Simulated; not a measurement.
System: GaIr, space group Pm-3m (No. 221).

The given structure:
```
CELL_PARAMETERS angstrom
3.00400 0.00000 0.00000
0.00000 3.00400 0.00000
0.00000 0.00000 3.00400
ATOMIC_POSITIONS crystal
Ga 0.00000 0.00000 0.00000
Ir 0.50000 0.50000 0.50000
```

Calculation: homogeneous strain of a crystal along one Voigt pattern with engineering shear, fractional coordinates fixed, by plane-wave density functional theory with PAW datasets, free energies less that of the undisturbed cell, pressure positive in compression; scalar-relativistic. Level: PBEsol, no spin polarisation.

wave cutoff 420 eV; k mesh 16×16×16; occupations Gaussian; smearing width 0.15 eV; k shift (0, 0, 0) (mesh steps); start as given; strain pattern (0, 0, 0, 1, 0, 0) (xx yy zz yz xz xy with engineering shear).

The points at strain −0.03, −0.01, 0.02 and 0.04 follow from computed ones by symmetry.

Predict the energy change, tensile stress summed over the strain pattern and pressure against strain. The strain takes the values −0.040, −0.030, −0.020, −0.010, 0.000, 0.005, 0.010, 0.015, 0.020, 0.025, 0.030, 0.035, 0.040.

The energy change is 5.55 meV/atom at strain −0.040 and 5.55 meV/atom at 0.040; the lowest computed point is at strain 0.000 (0.00 meV/atom), in a single well. The tensile stress summed over the strain pattern rises from −3.265 GPa at strain −0.040 to 3.265 GPa at 0.040, and changes sign near 0.000. The pressure goes from 4.446 GPa at strain −0.040 to 4.446 GPa at 0.040, not monotonically, with a low of 3.988 GPa at 0.000. The slope of stress against strain at the start, which at zero pressure is the clamped-ion constant C44, is 78.1 GPa.

| strain | energy change (meV/atom) | tensile stress summed over the strain pattern (GPa) | pressure (GPa) |
| --- | --- | --- | --- |
| −0.040 | 5.55 | −3.265 | 4.446 |
| −0.030 | 3.09 | −2.409 | 4.243 |
| −0.020 | 1.36 | −1.580 | 4.100 |
| −0.010 | 0.34 | −0.781 | 4.016 |
| 0.000 | 0.00 | 0.000 | 3.988 |
| 0.005 | 0.09 | 0.389 | 3.995 |
| 0.010 | 0.34 | 0.781 | 4.016 |
| 0.015 | 0.76 | 1.177 | 4.051 |
| 0.020 | 1.36 | 1.580 | 4.100 |
| 0.025 | 2.14 | 1.991 | 4.164 |
| 0.030 | 3.09 | 2.409 | 4.243 |
| 0.035 | 4.23 | 2.834 | 4.337 |
| 0.040 | 5.55 | 3.265 | 4.446 |

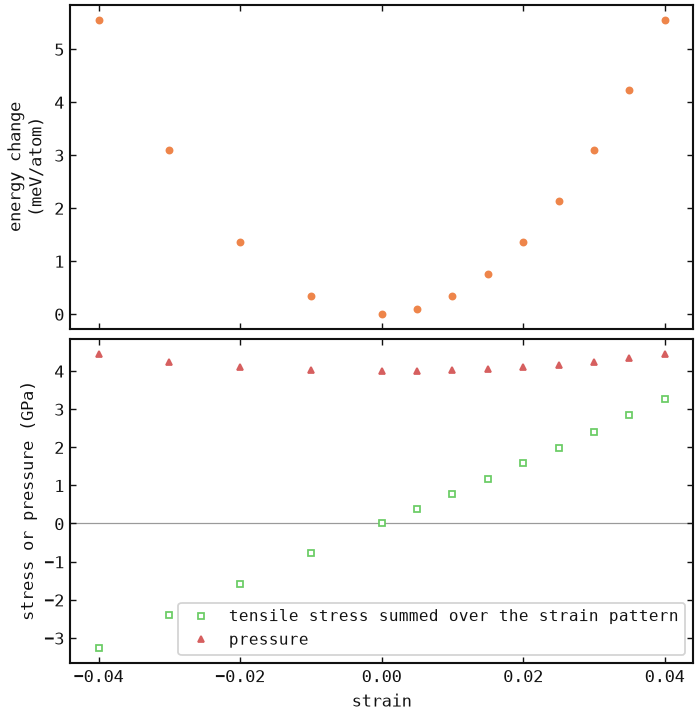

Note: reference crystal is not relaxed.

Time and hardware: 9 of the runs behind this (PBEsol single point; inputs of 2 atoms) took 3.8 to 25 s of wall time each (median 18 s), on one thread of Arm Neoverse V1 or Arm Neoverse V2. Launch command: `dft run input.yaml --threads 1 --pin off --max-ram 2560MiB --backend cpu --events-out ev --progress --plain --runs-dir out`. The hosts were shared with other jobs. The program was a development build.
